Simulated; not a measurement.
# Electron bands of Nb₂CS₂

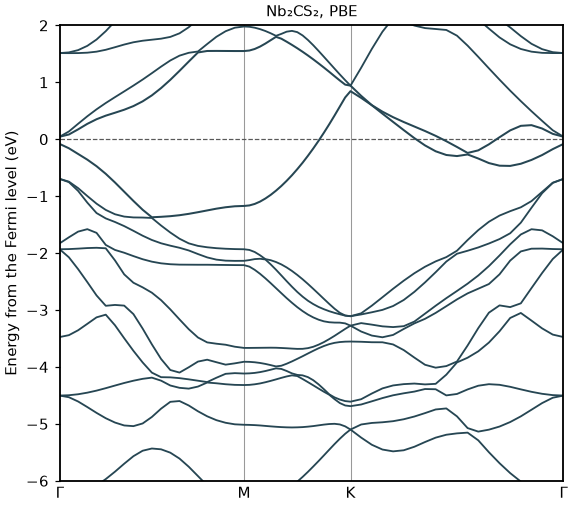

A single layer of Nb₂CS₂ with a hexagonal cell, 5.7 Å from its lowest to its highest nuclei, a = 3.282 Å in the plane. The plot shows bands taken from a PBE calculation by the program (a plane-wave cutoff of 420 eV and 9 × 9 × 1 k-points). Zero is the Fermi level.

Two bands cross the Fermi level on these lines, so there is no gap. The lowest of them runs from −1.37 eV between M and Γ (about 50 % of the way from M) to 0.84 eV at K. Another, higher up, runs from −0.24 eV between Γ and K (about 45 % of the way from Γ) to 1.80 eV between M and K (about 30 % of the way from M).

Run time: 1.9 s on 4 threads of Intel Xeon Platinum 8559C (Emerald Rapids), shared host (SCF and bands, PBE, Nb2CS2, 5 atoms, k-mesh 9×9×1, cutoff 420 eV).
